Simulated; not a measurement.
# Br on the O site in Al₂O₃: how the atoms around it move

Br on the O site in Al₂O₃, a crystal with space group R3̄c: neutral, in a supercell of 80 atoms whose total spin moment was set to 1 μB. The atoms were relaxed with PBE.

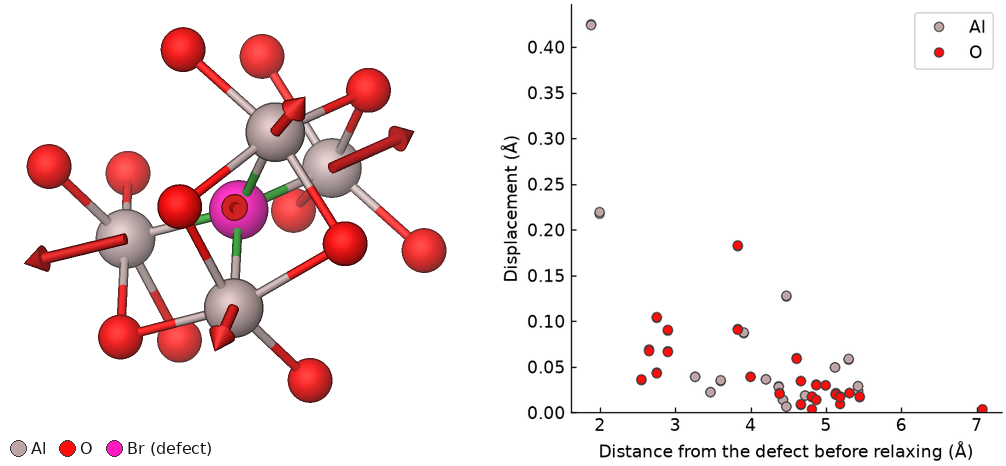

Left: the surroundings of the defect before relaxing, with arrows 4 times as long as the displacements. Right: how far each other atom moves.

The nearest neighbours of the Br atom are four Al. Their distance from it grows from 1.93 to 2.27 Å on average. Br itself leaves the site's centre by 0.18 Å. The largest displacement of another atom is 0.43 Å; beyond 4.8 Å, half the shortest distance between a defect and its periodic image, no atom moves by more than 0.06 Å.

Run time: 49 s on 4 threads of Arm Neoverse V1, shared host (relaxation of atoms, PBE, spin-polarised, Al32BrO47, 80 atoms, k-mesh 1×1×1, cutoff 420 eV).
